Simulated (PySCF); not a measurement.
# C3H7P: property calculation

The run: property calculation of C3H7P, SMILES CCC=P. Method and program: TPSSh/cc-pVDZ, RKS (PySCF 2.14.0).

The geometry comes from this level: GFN2-xTB.

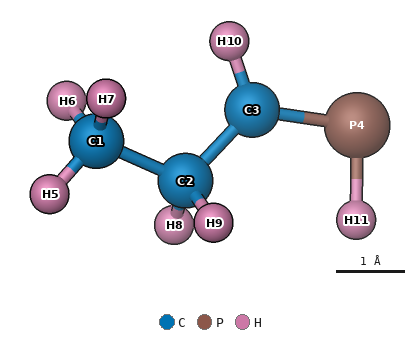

*The structure (ball-and-stick view, seen at a tilt; atoms are numbered from 1 in the order of the input).*

Bond lengths as drawn: C–C 1.50 to 1.52 Å, C–H 1.08 to 1.10 Å, C–P 1.67 Å and H–P 1.41 Å.

Input file (run.py)
```python
# CCC=P
import numpy
from pyscf import gto, scf, dft, lo

mol = gto.Mole()
mol.atom = [
    ('C', (-0.490690, 1.392750, -0.103130)),
    ('C', (-0.340210, -0.113330, -0.271930)),
    ('C', (0.831770, -0.657080, 0.483620)),
    ('P', (1.332390, -2.249440, 0.564400)),
    ('H', (-1.349180, 1.754040, -0.664660)),
    ('H', (0.397000, 1.907710, -0.464470)),
    ('H', (-0.634060, 1.646870, 0.944980)),
    ('H', (-0.229320, -0.353450, -1.334950)),
    ('H', (-1.253900, -0.613530, 0.066810)),
    ('H', (1.414580, 0.068650, 1.036970)),
    ('H', (0.321620, -2.783200, -0.257630)),
]
mol.spin = 0
mol.charge = 0
mol.verbose = 4
mol.max_memory = 1860
mol.basis = 'cc-pvdz'
mol.build()

mf = dft.RKS(mol, xc='tpssh')
mf.conv_tol = 1e-10
mf.grids.level = 1
mf.kernel()
if not mf.converged:
    mf = mf.newton().run(mf.mo_coeff, mf.mo_occ)

energy = mf.e_tot
print('Final energy', energy)
mf.analyze()
quad = mf.quad_moment()
occ = mf.mo_coeff[:, mf.mo_occ > 0]
iaos = lo.vec_lowdin(lo.iao.iao(mol, occ), mf.get_ovlp())
c = iaos.T @ mf.get_ovlp() @ occ
pop_iao, q_iao = scf.hf.mulliken_pop(lo.iao.reference_mol(mol), (c * mf.mo_occ[mf.mo_occ > 0]) @ c.T, numpy.eye(c.shape[0]), verbose=0)
print('IAO charges', numpy.round(q_iao, 4))
```

Run as:
```bash
OMP_NUM_THREADS=1 python run.py
```

The program's output
```
PySCF version 2.14.0

[INPUT] num. atoms = 11
[INPUT] num. electrons = 40
[INPUT] charge = 0
[INPUT] spin (= nelec alpha-beta = 2S) = 0
[INPUT] symmetry False subgroup None
[INPUT] Mole.unit = angstrom
[INPUT] Symbol           X                Y                Z      unit          X                Y                Z       unit  Magmom
[INPUT]  1 C     -0.490690000000   1.392750000000  -0.103130000000 AA   -0.927269712063   2.631916059988  -0.194887455226 Bohr   0.0
[INPUT]  2 C     -0.340210000000  -0.113330000000  -0.271930000000 AA   -0.642903724838  -0.214162661697  -0.513873225053 Bohr   0.0
[INPUT]  3 C      0.831770000000  -0.657080000000   0.483620000000 AA    1.571817498629  -1.241701241929   0.913909348362 Bohr   0.0
[INPUT]  4 P      1.332390000000  -2.249440000000   0.564400000000 AA    2.517852191109  -4.250825533642   1.066561424705 Bohr   0.0
[INPUT]  5 H     -1.349180000000   1.754040000000  -0.664660000000 AA   -2.549580692741   3.314655211532  -1.256025365953 Bohr   0.0
[INPUT]  6 H      0.397000000000   1.907710000000  -0.464470000000 AA    0.750221271452   3.605049425094  -0.877721093077 Bohr   0.0
[INPUT]  7 H     -0.634060000000   1.646870000000   0.944980000000 AA   -1.198199746542   3.112133262762   1.785753393191 Bohr   0.0
[INPUT]  8 H     -0.229320000000  -0.353450000000  -1.334950000000 AA   -0.433351994885  -0.667923698728  -2.522689889988 Bohr   0.0
[INPUT]  9 H     -1.253900000000  -0.613530000000   0.066810000000 AA   -2.369527587592  -1.159403669204   0.126252602382 Bohr   0.0
[INPUT] 10 H      1.414580000000   0.068650000000   1.036970000000 AA    2.673168781287   0.129729698451   1.959589299390 Bohr   0.0
[INPUT] 11 H      0.321620000000  -2.783200000000  -0.257630000000 AA    0.607773716183  -5.259485749889  -0.486850141472 Bohr   0.0

nuclear repulsion = 150.161744229765
number of shells = 41
number of NR pGTOs = 168
number of NR cGTOs = 95
basis = cc-pvdz
ecp = {}

******** <class 'pyscf.dft.rks.RKS'> ********
method = RKS
initial guess = minao
damping factor = 0
level_shift factor = 0
DIIS = <class 'pyscf.scf.diis.CDIIS'>
diis_start_cycle = 1
diis_space = 8
diis_damp = 0
SCF conv_tol = 1e-10
SCF conv_tol_grad = None
SCF max_cycles = 50
direct_scf = True
direct_scf_tol = 1e-13
XC library pyscf.dft.libxc version 7.0.0
    S. Lehtola, C. Steigemann, M. J.T. Oliveira, and M. A.L. Marques.,  SoftwareX 7, 1–5 (2018)
XC functionals = tpssh
radial grids:
    Treutler-Ahlrichs [JCP 102, 346 (1995); DOI:10.1063/1.469408] (M4) radial grids

becke partition: Becke, JCP 88, 2547 (1988); DOI:10.1063/1.454033
pruning grids: <function nwchem_prune>
grids dens level: 1
symmetrized grids: False
atomic radii adjust function: <function treutler_atomic_radii_adjust>
small_rho_cutoff = 0
Set gradient conv threshold to 1e-05
Initial guess from minao.
tot grids = 39256
init E= -460.025471166422
  HOMO = -0.287098720063123  LUMO = -0.130097813410821  gap/eV = 4.27221
cycle= 1 E= -459.84448417542  delta_E= 0.181  |g|= 0.354  |ddm|= 2.94
  HOMO = -0.204713577604492  LUMO = -0.0259809688136379  gap/eV = 4.86356
cycle= 2 E= -459.777330579415  delta_E= 0.0672  |g|= 0.576  |ddm|= 0.87
  HOMO = -0.236624005522692  LUMO = -0.063918197931633  gap/eV = 4.69956
cycle= 3 E= -459.871195241047  delta_E= -0.0939  |g|= 0.177  |ddm|= 0.67
  HOMO = -0.238176839884573  LUMO = -0.0654280288076672  gap/eV = 4.70073
cycle= 4 E= -459.881502865705  delta_E= -0.0103  |g|= 0.0214  |ddm|= 0.183
  HOMO = -0.240706589404086  LUMO = -0.0676298845269332  gap/eV = 4.70966
cycle= 5 E= -459.881599226298  delta_E= -9.64e-05  |g|= 0.00882  |ddm|= 0.0244
  HOMO = -0.239384757166898  LUMO = -0.0663746217837318  gap/eV = 4.70785
cycle= 6 E= -459.881622599093  delta_E= -2.34e-05  |g|= 0.00142  |ddm|= 0.0104
  HOMO = -0.239575885368267  LUMO = -0.0665007864866567  gap/eV = 4.70961
cycle= 7 E= -459.881623208324  delta_E= -6.09e-07  |g|= 0.000327  |ddm|= 0.00183
  HOMO = -0.23957812690051  LUMO = -0.066501371648175  gap/eV = 4.70966
cycle= 8 E= -459.881623238579  delta_E= -3.03e-08  |g|= 7.98e-05  |ddm|= 0.000397
  HOMO = -0.239572132568255  LUMO = -0.0664972988251251  gap/eV = 4.70961
cycle= 9 E= -459.881623240344  delta_E= -1.77e-09  |g|= 1.67e-05  |ddm|= 7.95e-05
  HOMO = -0.239573271702108  LUMO = -0.0664982562797087  gap/eV = 4.70961
cycle= 10 E= -459.881623240429  delta_E= -8.55e-11  |g|= 2.94e-06  |ddm|= 2.23e-05
  HOMO = -0.239573347403817  LUMO = -0.0664982981505391  gap/eV = 4.70961
```

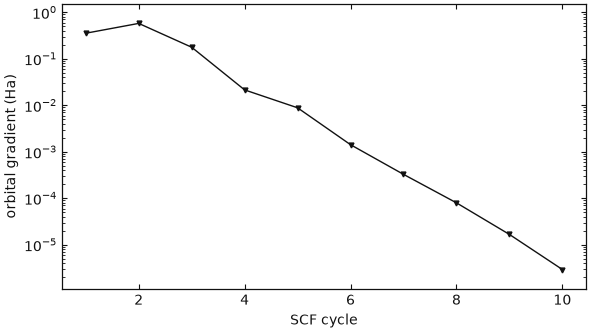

*Convergence of the self-consistent field: orbital gradient against the SCF cycle.*

The residual falls almost steadily, with no more than small rises.

```
Extra cycle  E= -459.881623240427  delta_E= 2.39e-12  |g|= 2.79e-06  |ddm|= 7e-06
converged SCF energy = -459.881623240427
Final energy -459.881623240427
**** SCF Summaries ****
Total Energy =                        -459.881623240427018
Nuclear Repulsion Energy =             150.161744229765134
One-electron Energy =                 -927.956137311230350
Two-electron Energy =                  317.912769841038255
Two-electron Coulomb Energy =          360.098704873118436
DFT Exchange-Correlation Energy =      -42.185935032080167
HOMO-LUMO gap [eV] =                     4.709611975661466
**** MO energy ****
MO #1   energy= -76.9259894925426  occ= 2
MO #2   energy= -10.1462039287319  occ= 2
MO #3   energy= -10.1358406760966  occ= 2
MO #4   energy= -10.121515722601   occ= 2
MO #5   energy= -6.47032853648056  occ= 2
MO #6   energy= -4.62033786873976  occ= 2
MO #7   energy= -4.61992239439592  occ= 2
MO #8   energy= -4.61591933521466  occ= 2
MO #9   energy= -0.781734867571075 occ= 2
MO #10  energy= -0.688635907027401 occ= 2
MO #11  energy= -0.598160872612431 occ= 2
MO #12  energy= -0.534123194051171 occ= 2
MO #13  energy= -0.441367854583567 occ= 2
MO #14  energy= -0.420314686099996 occ= 2
MO #15  energy= -0.389423646244349 occ= 2
MO #16  energy= -0.350797168058268 occ= 2
MO #17  energy= -0.348748123675053 occ= 2
MO #18  energy= -0.331215233820858 occ= 2
MO #19  energy= -0.256575227797148 occ= 2
MO #20  energy= -0.239573347403817 occ= 2
MO #21  energy= -0.0664982981505391 occ= 0
MO #22  energy= 0.0464005800753342 occ= 0
MO #23  energy= 0.0667133127375075 occ= 0
MO #24  energy= 0.0924332621579178 occ= 0
MO #25  energy= 0.11501952638831   occ= 0
MO #26  energy= 0.11981997538716   occ= 0
MO #27  energy= 0.127445421469646  occ= 0
MO #28  energy= 0.141318046070448  occ= 0
MO #29  energy= 0.160178144516004  occ= 0
MO #30  energy= 0.218758768339454  occ= 0
MO #31  energy= 0.249101624740058  occ= 0
MO #32  energy= 0.334914308039111  occ= 0
MO #33  energy= 0.376535538203274  occ= 0
MO #34  energy= 0.393724891773357  occ= 0
MO #35  energy= 0.403708927623186  occ= 0
MO #36  energy= 0.430247321093381  occ= 0
MO #37  energy= 0.434967939894055  occ= 0
MO #38  energy= 0.443341165914463  occ= 0
MO #39  energy= 0.464184122709565  occ= 0
MO #40  energy= 0.486863037932651  occ= 0
MO #41  energy= 0.526566979603212  occ= 0
MO #42  energy= 0.559666952158829  occ= 0
MO #43  energy= 0.561530190782578  occ= 0
MO #44  energy= 0.598219022592262  occ= 0
MO #45  energy= 0.621727108774863  occ= 0
MO #46  energy= 0.635466362872212  occ= 0
MO #47  energy= 0.649907107620505  occ= 0
MO #48  energy= 0.653048156046372  occ= 0
MO #49  energy= 0.664838612905807  occ= 0
MO #50  energy= 0.669500507780844  occ= 0
MO #51  energy= 0.689984730655174  occ= 0
MO #52  energy= 0.705193054887159  occ= 0
MO #53  energy= 0.757565518629275  occ= 0
MO #54  energy= 0.845913138499133  occ= 0
MO #55  energy= 0.860954322771252  occ= 0
MO #56  energy= 0.875129176789257  occ= 0
MO #57  energy= 0.918637248940238  occ= 0
MO #58  energy= 1.02184848438298   occ= 0
MO #59  energy= 1.12333651183136   occ= 0
MO #60  energy= 1.1387953332332    occ= 0
MO #61  energy= 1.20936200460342   occ= 0
MO #62  energy= 1.24560488848881   occ= 0
MO #63  energy= 1.35545150261687   occ= 0
MO #64  energy= 1.39195956303422   occ= 0
MO #65  energy= 1.43464861429841   occ= 0
MO #66  energy= 1.4391687931989    occ= 0
MO #67  energy= 1.44616021501409   occ= 0
MO #68  energy= 1.46800925369299   occ= 0
MO #69  energy= 1.55847456516615   occ= 0
MO #70  energy= 1.58445691561594   occ= 0
MO #71  energy= 1.64918228394732   occ= 0
MO #72  energy= 1.67307354034665   occ= 0
MO #73  energy= 1.67452964533188   occ= 0
MO #74  energy= 1.6939086194529    occ= 0
MO #75  energy= 1.7068340001147    occ= 0
MO #76  energy= 1.72944541561871   occ= 0
MO #77  energy= 1.76830302767627   occ= 0
MO #78  energy= 1.78308071744223   occ= 0
MO #79  energy= 1.8399422355357    occ= 0
MO #80  energy= 1.84108677747746   occ= 0
MO #81  energy= 1.93357123994728   occ= 0
MO #82  energy= 2.00111257091301   occ= 0
MO #83  energy= 2.06219560803586   occ= 0
MO #84  energy= 2.09551984609319   occ= 0
MO #85  energy= 2.10665795448691   occ= 0
MO #86  energy= 2.1220892342676    occ= 0
MO #87  energy= 2.24885178290817   occ= 0
MO #88  energy= 2.25426794311661   occ= 0
MO #89  energy= 2.32505060150801   occ= 0
MO #90  energy= 2.46098864652851   occ= 0
MO #91  energy= 2.49050411556195   occ= 0
MO #92  energy= 2.55154531305225   occ= 0
MO #93  energy= 2.58407197068871   occ= 0
MO #94  energy= 2.64645123518294   occ= 0
MO #95  energy= 2.65135872382216   occ= 0
 ** Mulliken pop on meta-lowdin orthogonal AOs  **
 ** Mulliken pop  **
pop of  0 C 1s            1.99993
pop of  0 C 2s            1.02039
pop of  0 C 3s            0.00339
pop of  0 C 2px           1.10797
pop of  0 C 2py           1.02173
pop of  0 C 2pz           1.10640
pop of  0 C 3px           0.00369
pop of  0 C 3py           0.00350
pop of  0 C 3pz           0.00372
pop of  0 C 3dxy          0.00073
pop of  0 C 3dyz          0.00040
pop of  0 C 3dz^2         0.00140
pop of  0 C 3dxz          0.00101
pop of  0 C 3dx2-y2       0.00116
pop of  1 C 1s            1.99993
pop of  1 C 2s            0.99528
pop of  1 C 3s            0.00312
pop of  1 C 2px           1.04380
pop of  1 C 2py           1.02066
pop of  1 C 2pz           1.07632
pop of  1 C 3px           0.00363
pop of  1 C 3py           0.00293
pop of  1 C 3pz           0.00361
pop of  1 C 3dxy          0.00104
pop of  1 C 3dyz          0.00082
pop of  1 C 3dz^2         0.00134
pop of  1 C 3dxz          0.00108
pop of  1 C 3dx2-y2       0.00116
pop of  2 C 1s            1.99994
pop of  2 C 2s            1.08070
pop of  2 C 3s            0.00294
pop of  2 C 2px           1.01944
pop of  2 C 2py           1.12067
pop of  2 C 2pz           0.99198
pop of  2 C 3px           0.00365
pop of  2 C 3py           0.00396
pop of  2 C 3pz           0.00382
pop of  2 C 3dxy          0.00167
pop of  2 C 3dyz          0.00139
pop of  2 C 3dz^2         0.00110
pop of  2 C 3dxz          0.00116
pop of  2 C 3dx2-y2       0.00192
pop of  3 P 1s            1.99998
pop of  3 P 2s            1.99777
pop of  3 P 3s            1.64280
pop of  3 P 4s            0.00847
pop of  3 P 2px           1.99987
pop of  3 P 2py           1.99986
pop of  3 P 2pz           1.99985
pop of  3 P 3px           1.20228
pop of  3 P 3py           0.91538
pop of  3 P 3pz           1.10203
pop of  3 P 4px           0.00297
pop of  3 P 4py           0.01110
pop of  3 P 4pz           0.00246
pop of  3 P 3dxy          0.00631
pop of  3 P 3dyz          0.00577
pop of  3 P 3dz^2         0.00243
pop of  3 P 3dxz          0.00621
pop of  3 P 3dx2-y2       0.00514
pop of  4 H 1s            0.89479
pop of  4 H 2s            0.00851
pop of  4 H 2px           0.00071
pop of  4 H 2py           0.00021
pop of  4 H 2pz           0.00031
pop of  5 H 1s            0.89845
pop of  5 H 2s            0.00846
pop of  5 H 2px           0.00073
pop of  5 H 2py           0.00037
pop of  5 H 2pz           0.00016
pop of  6 H 1s            0.89839
pop of  6 H 2s            0.00848
pop of  6 H 2px           0.00007
pop of  6 H 2py           0.00014
pop of  6 H 2pz           0.00104
pop of  7 H 1s            0.88431
pop of  7 H 2s            0.00880
pop of  7 H 2px           0.00007
pop of  7 H 2py           0.00016
pop of  7 H 2pz           0.00114
pop of  8 H 1s            0.88449
pop of  8 H 2s            0.00879
pop of  8 H 2px           0.00087
pop of  8 H 2py           0.00036
pop of  8 H 2pz           0.00014
pop of  9 H 1s            0.87665
pop of  9 H 2s            0.00996
pop of  9 H 2px           0.00062
pop of  9 H 2py           0.00057
pop of  9 H 2pz           0.00063
pop of  10 H 1s           1.01536
pop of  10 H 2s           0.00684
pop of  10 H 2px          0.00218
pop of  10 H 2py          0.00062
pop of  10 H 2pz          0.00150
 ** Mulliken atomic charges  **
charge of    0C =     -0.27541
charge of    1C =     -0.15472
charge of    2C =     -0.23433
charge of    3P =      0.08933
charge of    4H =      0.09546
charge of    5H =      0.09184
charge of    6H =      0.09189
charge of    7H =      0.10552
charge of    8H =      0.10534
charge of    9H =      0.11159
charge of   10H =     -0.02650
Dipole moment(X, Y, Z, Debye): -1.11410,  1.22682, -0.59204
Traceless quadrupole moment (Debye*A):

IAO charges [-0.3926 -0.2415 -0.3394  0.1766  0.136   0.1313  0.1314  0.1456  0.1454
  0.1517 -0.0444]
```

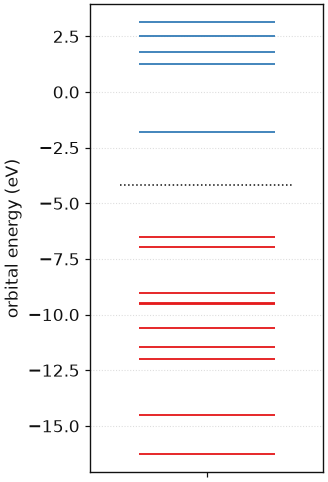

*Orbital energies near the frontier; the dotted line parts filled from empty levels, and levels within 0.02 eV of each other stand side by side.*

Highest filled −6.52 eV, lowest empty −1.81 eV, 4.71 eV apart.

Results in brief

```csv
quantity,value
outcome,converged
total energy,−459.881623 hartree
basis functions,95
HOMO,−6.52 eV
LUMO,−1.81 eV
dipole moment,1.76 D
hardware,"1 thread of Arm Neoverse V1, 24 GiB of memory available, shared host"
wall time,8.7 s
peak memory,0.36 GiB
```
